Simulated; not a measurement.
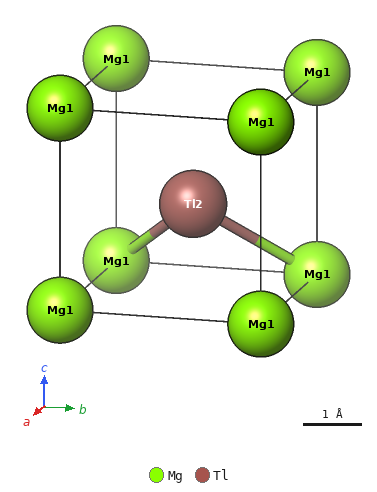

Figure 1. The structure (ball-and-stick view of the cell of the calculation, seen slightly off an axis; atoms are numbered from 1 in the order of the input). An atom can appear more than once, as a periodic image.

**What a change does: single-point calculation on MgTl**

System: MgTl (Amm2, 2 atoms in the cell).
Method of run A: DFT r2SCAN, scalar-relativistic, plane waves, PAW, no spin polarisation.

The structure derives from an entry of the Crystallography Open Database. Text and figures count atoms from 1; the logs count them from 0 in places.

### Input, run A
```yaml
crystal:
  lattice:
    - [3.635, 0.0, 0.0]
    - [0.0, 3.635, 0.0]
    - [0.0, 0.0, 3.635]
  atoms:
    - { symbol: Mg, position: [0.0, 0.0, 0.0] }
    - { symbol: Tl, position: [0.4174690509, 0.5, 0.4174690509] }
basis:
  ecutwfc: 500
kpoints:
  mp_grid: { grid: [14, 14, 14] }
hamiltonian:
  xc: r2scan
scf:
  occupations: { method: gaussian, width: 0.15 }
output:
  forces: true
  stress: true
  eigenvalues: true
```

Launched with:
```bash
dft run input.yaml --threads 1 --pin off --max-ram 2560MiB --backend cpu --events-out ev --progress --plain --runs-dir out
```

Hardware: 1 thread of Oxide Virtual Turin-like (Zen 5), 32 GiB of memory available, shared host.

### Output, shortened to warnings, some set-up lines, iterations and results (run A)
```
Basis set: ecut = 500 eV, 1213 PW (Γ), exchange–correlation on 108×108×108 points (64 copies of the dense FFT grid, shifted against one another)
Symmetry: 4 space group operations
k-points: 456 of 2744 (time reversal used)
Initial density: superposition of atomic densities (neutral atoms: chi_scale 0, normalization atom), corrected by the library's trained network
[...]
SCF iter   1: F=—  HF=-13384.887243 eV  |F-HF|=—  |Δ(HF+E_count)|=         —  Δρ=9.38e-3  dr2=4.47e-2  dr2_τ=1.17e-2  ethr=1.77e-3  ⟨swp⟩=5.1  Hψ=38372  notcnv=0
SCF iter   2: F=—  HF=-13384.891100 eV  |F-HF|=—  |Δ(HF+E_count)|=   3.86e-3  Δρ=4.39e-3  dr2=1.59e-2  dr2_τ=4.50e-4  ethr=1.94e-4  ⟨swp⟩=3.0  Hψ=17342  notcnv=0  defer=139
SCF iter   3: F=—  HF=-13384.888191 eV  |F-HF|=—  |Δ(HF+E_count)|=   2.91e-3  Δρ=1.02e-3  dr2=3.83e-4  dr2_τ=3.11e-5  ethr=6.93e-5  ⟨swp⟩=2.0  Hψ=10550  notcnv=0  defer=139
SCF iter   4: F=—  HF=-13384.888160 eV  |F-HF|=—  |Δ(HF+E_count)|=   3.13e-5  Δρ=2.68e-4  dr2=5.09e-5  dr2_τ=9.29e-6  ethr=1.66e-6  ⟨swp⟩=2.1  Hψ=13235  notcnv=0  defer=170
SCF iter   5: F=—  HF=-13384.888162 eV  |F-HF|=—  |Δ(HF+E_count)|=   2.84e-6  Δρ=6.22e-5  dr2=2.81e-6  dr2_τ=9.58e-8  ethr=2.21e-7  ⟨swp⟩=2.0  Hψ=10405  notcnv=0  defer=170
SCF iter   6: F=—  HF=-13384.888164 eV  |F-HF|=—  |Δ(HF+E_count)|=   1.12e-6  Δρ=1.59e-5  dr2=1.78e-7  dr2_τ=1.41e-8  ethr=1.22e-8  ⟨swp⟩=2.0  Hψ=10534  notcnv=0  defer=170
SCF iter   7: F=-13384.888164 eV  HF=-13384.888164 eV  |F-HF|=1.47e-9  |Δ(HF+E_count)|=   2.13e-8  Δρ=2.21e-6  dr2=2.16e-9  dr2_τ=2.59e-10  ethr=4.35e-10  ⟨swp⟩=6.4  Hψ=31477 …
SCF 1 converged in 7 iterations: F = -13384.888164 eV  dr2 = 2.16e-9
SCF converged after 7 iterations
Free energy (F): -13384.888164 eV
Harris-Foulkes:  -13384.888164 eV  (|F-HF|=1.47e-9)
Internal energy: -13384.881177 eV  (E = F + TS)
E sigma→0 (E₀):  -13384.884670 eV
Entropy (-TS):   -0.006986 eV (-3.493 meV/atom)
Fermi energy:    9.289019 eV
--- Per-component energies (eV) ---
  E_band       = -358.679989
  E_kinetic    = 410.587481
  E_local      = -2453.834348  (includes V_loc(G=0)·N_el)
  E_nonlocal   = 412.496578
  E_hartree    = 889.367902
  E_xc         = -245.406744
  E_vxc        = -196.696355  (∫ρ·V_xc dr)
  E_paw        = -10489.224500  (= ΣΔE_a)
  E_vpaw       = -325.116709  (= ΣTr[D̂ρ^β])
  E_aug_tail   = 0.000016  (compensation charges beyond the density's cutoff)
  E_vtau       = 15.147375  (kinetic-family band-sum trace: ∫τ·v_τ [+ j·A + Jᵃ·Aᵃ] dr)
  E_ewald      = -1909.881116
  E_core_change = 1.013553  (= ΣΔE_core)
  E_smearing   = -0.006986  (= −TS)
  E_closure    = -0.000000  (closes the sum)
  Σ components = -13384.888164   (vs F -13384.888164, Δ=0.00e0)
--- Forces (eV/Å), atoms counted from 1 ---
  atom   1  Mg    -0.64061931     0.00000000    -0.64061931
  atom   2  Tl     0.64063688     0.00000000     0.64063688
  max |Σ_I F_I| component: 1.76e-5 eV/Å
--- Stress (GPa, compression-positive) ---
        1.176488       0.000000       2.201984
        0.000000       2.565269       0.000000
        2.201984       0.000000       1.176488
  P = ⅓ Tr σ = 1.6394 GPa (16.394 kbar)
```

The input of run B differs as follows (lines with − go, lines with + come):
```diff
-    - { symbol: Tl, position: [0.4174690509, 0.5, 0.4174690509] }
+    - { symbol: Tl, position: [0.4587345254, 0.5, 0.4587345254] }
```

Predict how the results change.

With the same functional and potentials, run B lies 67.5 meV per atom lower. The pressure goes from 1.64 to 0.24 GPa. The largest force goes from 0.906 to 0.395 eV/Å. The number of SCF iterations is the same.

### Output, shortened to warnings, some set-up lines, iterations and results (run B)
```
Basis set: ecut = 500 eV, 1213 PW (Γ), exchange–correlation on 108×108×108 points (64 copies of the dense FFT grid, shifted against one another)
Symmetry: 4 space group operations
k-points: 456 of 2744 (time reversal used)
Initial density: superposition of atomic densities (neutral atoms: chi_scale 0, normalization atom), corrected by the library's trained network
[...]
SCF iter   1: F=—  HF=-13385.023188 eV  |F-HF|=—  |Δ(HF+E_count)|=         —  Δρ=9.37e-3  dr2=4.52e-2  dr2_τ=1.14e-2  ethr=1.77e-3  ⟨swp⟩=5.1  Hψ=38143  notcnv=0
SCF iter   2: F=—  HF=-13385.026249 eV  |F-HF|=—  |Δ(HF+E_count)|=   3.06e-3  Δρ=4.42e-3  dr2=1.63e-2  dr2_τ=4.47e-4  ethr=1.96e-4  ⟨swp⟩=2.9  Hψ=17196  notcnv=0  defer=138
SCF iter   3: F=—  HF=-13385.023155 eV  |F-HF|=—  |Δ(HF+E_count)|=   3.09e-3  Δρ=1.02e-3  dr2=3.80e-4  dr2_τ=2.97e-5  ethr=7.08e-5  ⟨swp⟩=2.0  Hψ=10549  notcnv=0  defer=138
SCF iter   4: F=—  HF=-13385.023117 eV  |F-HF|=—  |Δ(HF+E_count)|=   3.73e-5  Δρ=2.70e-4  dr2=5.06e-5  dr2_τ=9.51e-6  ethr=1.65e-6  ⟨swp⟩=2.1  Hψ=13283  notcnv=0  defer=168
SCF iter   5: F=—  HF=-13385.023115 eV  |F-HF|=—  |Δ(HF+E_count)|=   1.91e-6  Δρ=6.66e-5  dr2=3.39e-6  dr2_τ=8.39e-8  ethr=2.20e-7  ⟨swp⟩=2.0  Hψ=10306  notcnv=0  defer=168
SCF iter   6: F=—  HF=-13385.023116 eV  |F-HF|=—  |Δ(HF+E_count)|=   8.70e-7  Δρ=1.39e-5  dr2=1.49e-7  dr2_τ=7.70e-9  ethr=1.47e-8  ⟨swp⟩=2.2  Hψ=10342  notcnv=0  defer=168
SCF iter   7: F=-13385.023116 eV  HF=-13385.023116 eV  |F-HF|=1.22e-10  |Δ(HF+E_count)|=   8.09e-9  Δρ=2.07e-6  dr2=2.22e-9  dr2_τ=2.92e-10  ethr=4.35e-10  ⟨swp⟩=6.4  …
SCF 1 converged in 7 iterations: F = -13385.023116 eV  dr2 = 2.22e-9
SCF converged after 7 iterations
Free energy (F): -13385.023116 eV
Harris-Foulkes:  -13385.023116 eV  (|F-HF|=1.22e-10)
Internal energy: -13385.016038 eV  (E = F + TS)
E sigma→0 (E₀):  -13385.019577 eV
Entropy (-TS):   -0.007078 eV (-3.539 meV/atom)
Fermi energy:    9.304587 eV
--- Per-component energies (eV) ---
  E_band       = -357.850755
  E_kinetic    = 410.275432
  E_local      = -2432.415820  (includes V_loc(G=0)·N_el)
  E_nonlocal   = 412.481582
  E_hartree    = 879.261451
  E_xc         = -245.200130
  E_vxc        = -196.419631  (∫ρ·V_xc dr)
  E_paw        = -10489.402095  (= ΣΔE_a)
  E_vpaw       = -325.436047  (= ΣTr[D̂ρ^β])
  E_aug_tail   = 0.000016  (compensation charges beyond the density's cutoff)
  E_vtau       = 15.140585  (kinetic-family band-sum trace: ∫τ·v_τ [+ j·A + Jᵃ·Aᵃ] dr)
  E_ewald      = -1921.030028
  E_core_change = 1.013553  (= ΣΔE_core)
  E_smearing   = -0.007078  (= −TS)
  E_closure    = -0.000000  (closes the sum)
  Σ components = -13385.023116   (vs F -13385.023116, Δ=0.00e0)
--- Forces (eV/Å), atoms counted from 1 ---
  atom   1  Mg    -0.27948035     0.00000000    -0.27948035
  atom   2  Tl     0.27950820     0.00000000     0.27950820
  max |Σ_I F_I| component: 2.79e-5 eV/Å
--- Stress (GPa, compression-positive) ---
        0.145041       0.000000       0.562889
        0.000000       0.435362       0.000000
        0.562889       0.000000       0.145041
  P = ⅓ Tr σ = 0.2418 GPa (2.418 kbar)
```

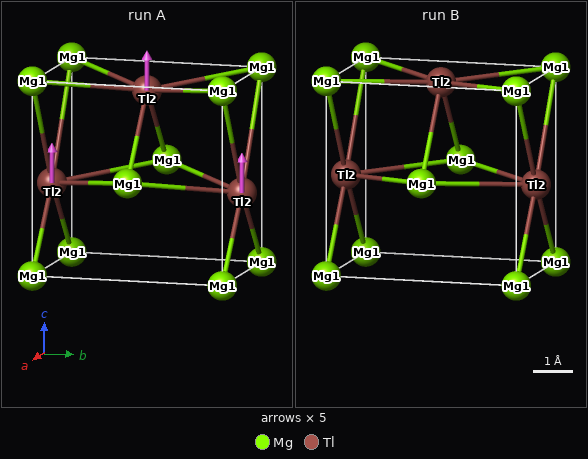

Figure 2. The two input geometries at one scale (ball-and-stick view of the cell 2 times as large as that of the calculation, set on its symmetry axes, seen slightly off an axis). The pink arrows on the first give the shifts of the atoms relative to the cell, magnified 5 times. The atom that moves furthest is Tl2 (0.21 Å). Mg stays in place. The lattice vectors keep their values. Among the contacts that change: Mg1–Tl2 3.503 → 3.323 Å.

### The two runs side by side

```tsv
quantity	run A	run B
outcome	converged	converged
free energy per atom (eV)	−6692.4441	−6692.5116
energy per atom, smearing taken to zero (eV)	−6692.4423	−6692.5098
gap on the mesh (eV)	0.00	0.00
pressure (GPa)	1.64	0.24
largest force (eV/Å)	0.906	0.395
SCF iterations	7	7
irreducible k-points	456	456
plane waves at Γ	1213	1213
wall time (shared host)	42 s	35 s
```

For both runs: Spin–orbit coupling is left out, which matters for Tl.
